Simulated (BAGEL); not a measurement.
# A workflow on C2H6 (SMILES CC)

Wanted: a single-point energy (HF/def2-TZVP), then a single-point energy (NEVPT2(2,2)/def2-TZVP), then a single-point energy (CASPT2(2,2)/def2-TZVP) of C2H6. 

The results are computed with BAGEL 1.2.2.

**What is known from experiment.**

Gas-phase NMR on pure $^{13}$C-enriched ethane at room temperature, extrapolated to zero density, gives absolute isotropic shieldings for $^{13}$C$_2$H$_6$ of $180.775 \pm 0.002$ ppm for carbon and $29.889 \pm 0.002$ ppm for hydrogen [1]. Both rest on adopted shieldings of liquid TMS, $186.37$ and $32.815$ ppm [1], so the absolute carbon scale is less certain than the quoted error suggests. The spin–spin couplings are $^1J(\mathrm{C,H}) = 124.98 \pm 0.03$ Hz, $^1J(\mathrm{C,C}) = 35.00 \pm 0.02$ Hz, $^2J(\mathrm{C,H}) = -4.79 \pm 0.02$ Hz and $^3J(\mathrm{H,H}) = 8.08 \pm 0.02$ Hz [1]. The last is an average over internal rotation, to be compared with a weighted mean of gauche and trans couplings. Earlier measurements quoted in the same paper differ from these couplings by up to about $0.6$ Hz [1].

The infrared bands come from ethane formed within ices, not from the gas. The CH$_3$ rock lies at $822$ cm$^{-1}$ in a UV-irradiated CH$_3$OH:CH$_4$ ice at 30 K [2]. In an ice grown from C$_2$H$_2$, CO and H on gold at 10 K, bands at $1371$ and $2882$ cm$^{-1}$ are assigned to $\nu_6$ and $\nu_5$ [3]. Ethane produced from acetic acid in xenon at 10 K absorbs at $2880$ and $2973$ cm$^{-1}$ [4]; the lower band agrees with the $\nu_5$ position to $2$ cm$^{-1}$. Against a static calculation at the equilibrium geometry, vibrational averaging lowers both shieldings, while the C–H stretching bands fall roughly $100$ cm$^{-1}$ or more below harmonic values, mostly through anharmonicity and only by about $10$ cm$^{-1}$ through the surroundings.

Sources

[1] "Gas-Phase Studies of NMR Shielding and Indirect Spin–Spin Coupling in 13C-Enriched Ethane and Ethylene" (2024, doi:10.3390/molecules29184460)
[2] "Formation rates of complex organics in UV irradiated CH3OH-rich ices I: Experiments" (2009, arXiv:0908.1169)
[3] "Formation of interstellar propanal and 1-propanol ice: a pathway involving solid-state CO hydrogenation" (2019, arXiv:1905.07801)
[4] "UV-photoprocessing of acetic acid (CH3COOH)-bearing interstellar ice analogs" (2023, arXiv:2312.01845)

The runs below aren't set against these values.

### Step 1. Starting point

C2H6 has 8 atoms, charge 0, and is taken as a singlet. As SMILES, `CC`. Geometry: relaxed at PBE0-D4/def2-TZVP.

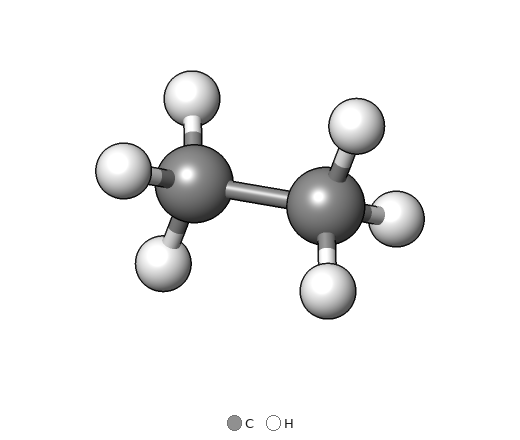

The structure, seen from a chosen angle (carbon grey, hydrogen white).

### Step 2. The energy at HF/def2-TZVP (density fitting with svp-jkfit) (run 1)

Contents of calc.json:

```json
{ "bagel" : [

{
  "title" : "molecule",
  "basis" : "def2-tzvp.json",
  "df_basis" : "svp-jkfit",
  "angstrom" : false,
  "geometry" : [
    { "atom" : "C", "xyz" : [    -0.61749825,     0.24983124,    -1.27084271 ] },
    { "atom" : "C", "xyz" : [     0.61762675,    -0.24981235,     1.27083893 ] },
    { "atom" : "H", "xyz" : [     0.13328994,    -1.00078951,    -2.73235689 ] },
    { "atom" : "H", "xyz" : [    -2.65896938,    -0.04855651,    -1.18863962 ] },
    { "atom" : "H", "xyz" : [    -0.29964631,     2.19246970,    -1.89426336 ] },
    { "atom" : "H", "xyz" : [    -0.13297247,     1.00080840,     2.73235311 ] },
    { "atom" : "H", "xyz" : [     2.65903363,     0.04837699,     1.18844876 ] },
    { "atom" : "H", "xyz" : [     0.29958584,    -2.19226183,     1.89444855 ] }
  ]
},

{
  "title" : "hf",
  "charge" : 0
},

{
  "title" : "print",
  "file" : "orbitals.molden",
  "orbitals" : true
}

]}
```

The basis set def2-TZVP is read from a file made from the Basis Set Exchange's data (not shown).

Run with:

```
$ BAGEL_NUM_THREADS=1 BAGEL calc.json > calc.out
```

The log of the run:

```text
* using 1 threads per process

  ===============================================================
  ===============================================================

  *** Geometry ***

  { "atom" : "C", "xyz" : [     -0.617498,      0.249831,     -1.270843 ] },
  { "atom" : "C", "xyz" : [      0.617627,     -0.249812,      1.270839 ] },
  { "atom" : "H", "xyz" : [      0.133290,     -1.000790,     -2.732357 ] },
  { "atom" : "H", "xyz" : [     -2.658969,     -0.048557,     -1.188640 ] },
  { "atom" : "H", "xyz" : [     -0.299646,      2.192470,     -1.894263 ] },
  { "atom" : "H", "xyz" : [     -0.132972,      1.000808,      2.732353 ] },
  { "atom" : "H", "xyz" : [      2.659034,      0.048377,      1.188449 ] },
  { "atom" : "H", "xyz" : [      0.299586,     -2.192262,      1.894449 ] },

  Number of auxiliary basis functions:      258

  Since a DF basis is specified, we compute 2- and 3-index integrals:
    o Being stored without compression. Storage requirement is 0.020 GB

  Number of basis functions:       98
  Number of electrons      :       18

    * METHOD: MOLECULE                             0.09

  *** RHF ***

  === Nuclear Repulsion ===
    42.3286528151

      * DIIS with orbital gradients will be used.

  === RHF iteration (def2-tzvp.json) ===
      0        -79.11854988          0.02349750           0.02
      1        -79.23258197          0.01000691           0.02
      2        -79.25845914          0.00198276           0.02
      3        -79.25974562          0.00020527           0.02
      4        -79.25976959          0.00004223           0.02
      5        -79.25977068          0.00000608           0.02
      6        -79.25977070          0.00000128           0.02
      7        -79.25977070          0.00000007           0.02
      8        -79.25977070          0.00000002           0.02
      9        -79.25977070          0.00000001           0.02
    * SCF iteration converged.

    * Permanent dipole moment:
           (   -0.000006,     0.000011,    -0.000027) a.u.

    * METHOD: HF                                   0.25

    * METHOD: PRINT                                0.02

  ===============================================================
```

It took 0.54 s on 1 thread of Arm Neoverse V1, shared host; peak memory 0.15 GiB.

### Step 3. The energy at NEVPT2(2,2)/def2-TZVP (density fitting with svp-jkfit) (run 2)

Contents of input.json:

```json
{ "bagel" : [

{
  "title" : "molecule",
  "basis" : "def2-tzvp.json",
  "df_basis" : "svp-jkfit",
  "angstrom" : false,
  "geometry" : [
    { "atom" : "C", "xyz" : [ -0.61749825,  0.24983124, -1.27084271 ] },
    { "atom" : "C", "xyz" : [  0.61762675, -0.24981235,  1.27083893 ] },
    { "atom" : "H", "xyz" : [  0.13328994, -1.00078951, -2.73235689 ] },
    { "atom" : "H", "xyz" : [ -2.65896938, -0.04855651, -1.18863962 ] },
    { "atom" : "H", "xyz" : [ -0.29964631,  2.19246970, -1.89426336 ] },
    { "atom" : "H", "xyz" : [ -0.13297247,  1.00080840,  2.73235311 ] },
    { "atom" : "H", "xyz" : [  2.65903363,  0.04837699,  1.18844876 ] },
    { "atom" : "H", "xyz" : [  0.29958584, -2.19226183,  1.89444855 ] }
  ]
},
{ "title" : "hf" },
{ "title" : "nevpt2", "nstate" : 1, "nact" : 2, "nclosed" : 8, "active" : [5, 28], "maxiter" : 200, "natocc" : true, "ncore" : 2 },
{ "title" : "print", "file" : "orbitals.molden", "orbitals" : true }

]}
```

The basis set def2-TZVP is read from a file made from the Basis Set Exchange's data (not shown).

Run with:

```
$ BAGEL_NUM_THREADS=1 BAGEL input.json > input.out
```

The log of the run:

```text
* using 1 threads per process

  ===============================================================
  ===============================================================

  *** Geometry ***

  { "atom" : "C", "xyz" : [     -0.617498,      0.249831,     -1.270843 ] },
  { "atom" : "C", "xyz" : [      0.617627,     -0.249812,      1.270839 ] },
  { "atom" : "H", "xyz" : [      0.133290,     -1.000790,     -2.732357 ] },
  { "atom" : "H", "xyz" : [     -2.658969,     -0.048557,     -1.188640 ] },
  { "atom" : "H", "xyz" : [     -0.299646,      2.192470,     -1.894263 ] },
  { "atom" : "H", "xyz" : [     -0.132972,      1.000808,      2.732353 ] },
  { "atom" : "H", "xyz" : [      2.659034,      0.048377,      1.188449 ] },
  { "atom" : "H", "xyz" : [      0.299586,     -2.192262,      1.894449 ] },

  Number of auxiliary basis functions:      258

  Since a DF basis is specified, we compute 2- and 3-index integrals:
    o Being stored without compression. Storage requirement is 0.020 GB

  Number of basis functions:       98
  Number of electrons      :       18

    * METHOD: MOLECULE                             0.09

  *** RHF ***

  === Nuclear Repulsion ===
    42.3286528151

      * DIIS with orbital gradients will be used.

  === RHF iteration (def2-tzvp.json) ===
      0        -79.11854988          0.02349750           0.02
      1        -79.23258197          0.01000691           0.02
      2        -79.25845914          0.00198276           0.02
      3        -79.25974562          0.00020527           0.02
      4        -79.25976959          0.00004223           0.02
      5        -79.25977068          0.00000608           0.02
      6        -79.25977070          0.00000128           0.02
      7        -79.25977070          0.00000007           0.02
      8        -79.25977070          0.00000002           0.02
      9        -79.25977070          0.00000001           0.02
    * SCF iteration converged.

    * Permanent dipole moment:
           (   -0.000006,     0.000011,    -0.000027) a.u.

    * METHOD: HF                                   0.25

    * freezing 2 orbitals
  ---------------------------
      CASSCF calculation
  ---------------------------

    ==== Active orbitals : =====
         Orbital 5
         Orbital 28
    ============================

    * nstate   :      1
    * nclosed  :      8
    * nact     :      2
    * nvirt    :     88
  === CASSCF iteration (def2-tzvp.json) ===

    * Using the second-order algorithm

      0  0       -79.26042022     1.34e-04      0.01

      1  0       -79.26103719     9.83e-05      0.16

      2  0       -79.26160814     7.47e-05      0.16

      3  0       -79.26249024     2.07e-04      0.18

      4  0       -79.27316465     1.14e-03      0.16

      5  0       -79.27558794     2.63e-04      0.14

      6  0       -79.27570110     6.57e-05      0.14

      7  0       -79.27570454     1.35e-05      0.14

      8  0       -79.27570463     3.20e-06      0.14

      9  0       -79.27570464     8.49e-07      0.15

     10  0       -79.27570464     2.32e-07      0.15

     11  0       -79.27570464     6.35e-08      0.13

     12  0       -79.27570464     1.72e-08      0.12

     13  0       -79.27570464     4.67e-09      0.10

    * Second-order optimization converged. *

     guess   0:   closed 1.                   open ..

  === FCI iteration ===

      0  0       -79.25956714     8.52e-02      0.00
      1  0       -79.27570456     1.42e-04      0.00
      2  0 *     -79.27570464     2.78e-16      0.00

     * ci vector, state   0, <S^2> = 0.0000
       2.     0.9955454560
       .2    -0.0942827932

  === DF-NEVPT2 calculation ===

    * 3-index integral transformation done
    * assembly done

      NEVPT2 correlation energy:   -0.3342652666      0.17

          (+0)     -0.2732299847
          (+0)'    -0.0153258441
          (+1)     -0.0036218120
          (+1)'    -0.0000000000
          (+2)     -0.0001482926
          (-1)     -0.0304567315
          (-1)'     0.0000000000
          (-2)     -0.0114826016

      NEVPT2 total energy:        -79.6099699019

    * METHOD: NEVPT2                               2.15

    * METHOD: PRINT                                0.02

  ===============================================================
```

Run time: 2.7 s. Hardware: 1 thread of Arm Neoverse V1, shared host; peak memory 0.15 GiB.

### Step 4. A single-point energy at CASPT2(2,2)/def2-TZVP (density fitting with svp-jkfit) (run 3)

Contents of calc.json:

```json
{ "bagel": [

{
  "title": "molecule",
  "basis": "def2-tzvp.json",
  "df_basis": "svp-jkfit",
  "geometry": [
    { "atom": "C", "xyz": [ -0.61749825,  0.24983124, -1.27084271 ] },
    { "atom": "C", "xyz": [  0.61762675, -0.24981235,  1.27083893 ] },
    { "atom": "H", "xyz": [  0.13328994, -1.00078951, -2.73235689 ] },
    { "atom": "H", "xyz": [ -2.65896938, -0.04855651, -1.18863962 ] },
    { "atom": "H", "xyz": [ -0.29964631,  2.19246970, -1.89426336 ] },
    { "atom": "H", "xyz": [ -0.13297247,  1.00080840,  2.73235311 ] },
    { "atom": "H", "xyz": [  2.65903363,  0.04837699,  1.18844876 ] },
    { "atom": "H", "xyz": [  0.29958584, -2.19226183,  1.89444855 ] }
  ]
},
{ "title": "hf", "charge": 0 },
{ "title": "casscf", "nstate": 1, "nact": 2, "nclosed": 8, "charge": 0, "active": [5, 28], "maxiter": 200, "natocc": true },
{ "title": "print", "file": "orbitals.molden", "orbitals": true },
{ "title": "smith", "method": "caspt2", "ms": true, "xms": true, "sssr": true, "shift": 0.2, "shift_imag": true, "ncore": 2 }

]}
```

The basis set def2-TZVP is read from a file made from the Basis Set Exchange's data (not shown).

Run with:

```
$ BAGEL_NUM_THREADS=1 BAGEL calc.json > calc.out
```

The log of the run:

```text
* using 1 threads per process

  ===============================================================
  ===============================================================

  *** Geometry ***

  { "atom" : "C", "xyz" : [     -0.617498,      0.249831,     -1.270843 ] },
  { "atom" : "C", "xyz" : [      0.617627,     -0.249812,      1.270839 ] },
  { "atom" : "H", "xyz" : [      0.133290,     -1.000790,     -2.732357 ] },
[... 4 lines of this table left out ...]
  { "atom" : "H", "xyz" : [      0.299586,     -2.192262,      1.894449 ] },

  Number of auxiliary basis functions:      258

  Since a DF basis is specified, we compute 2- and 3-index integrals:
    o Being stored without compression. Storage requirement is 0.020 GB

  Number of basis functions:       98
  Number of electrons      :       18

    * METHOD: MOLECULE                             0.09

  *** RHF ***

  === Nuclear Repulsion ===
    42.3286528151

      * DIIS with orbital gradients will be used.

[... 6 lines left out ...]
    * SCF iteration converged.
[... 1 line left out ...]
    * Permanent dipole moment:
[... 27 lines left out ...]
    * Second-order optimization converged. *
[... 9 lines left out ...]
     * ci vector, state   0, <S^2> = 0.0000
[... 16 lines left out ...]
    * Zeroth order energy : state  0       -1.1804637838
[... 3 lines left out ...]
      -------------------------------------------  CASPT2 iteration  ---------------------------------------------------
       #      aibj      arbs      arbi      airj      risj      airs      arst      rist         Etot      error   time
      ------------------------------------------------------------------------------------------------------------------

       0  -0.27304  -0.01355  -0.03116  -0.00407  -0.00022  -0.01334  -0.00000  -0.00000   -0.3353784  0.0020735   0.07
       1  -0.27332  -0.01365  -0.03130  -0.00422  -0.00024  -0.01386  -0.00000  -0.00000   -0.3365973  0.0003980   0.06
       2  -0.27335  -0.01365  -0.03130  -0.00422  -0.00025  -0.01389  -0.00000  -0.00000   -0.3366524  0.0000859   0.06
       3  -0.27335  -0.01365  -0.03130  -0.00422  -0.00025  -0.01389  -0.00000  -0.00000   -0.3366545  0.0000195   0.06
       4  -0.27335  -0.01365  -0.03130  -0.00422  -0.00025  -0.01389  -0.00000  -0.00000   -0.3366546  0.0000047   0.06
       5  -0.27335  -0.01365  -0.03130  -0.00422  -0.00025  -0.01389  -0.00000  -0.00000   -0.3366546  0.0000009   0.07

      ------------------------------------------------------------------------------------------------------------------

    * CASPT2 energy : state  0      -79.6138880534
        w/o shift correction        -79.6123592118
        reference weight              0.9047198553

    * METHOD: SMITH                                0.52

  ===============================================================
```

It took 3.3 s on 1 thread of Arm Neoverse V1, shared host; peak memory 0.15 GiB.

### Step 5. What came out

| quantity | value |
| --- | --- |
| run 1, HF/def2-TZVP: total energy | -79.25977 Eh |
| run 1, HF/def2-TZVP: dipole moment | 0.00 D |
| run 1, HF/def2-TZVP: HOMO energy | -13.21 eV |
| run 1, HF/def2-TZVP: LUMO energy | 3.85 eV |
| run 1, HF/def2-TZVP: HOMO–LUMO gap | 17.05 eV |
| run 2, NEVPT2(2,2)/def2-TZVP: total energy | -79.60997 Eh |
| run 3, CASPT2(2,2)/def2-TZVP: total energy | -79.61389 Eh |
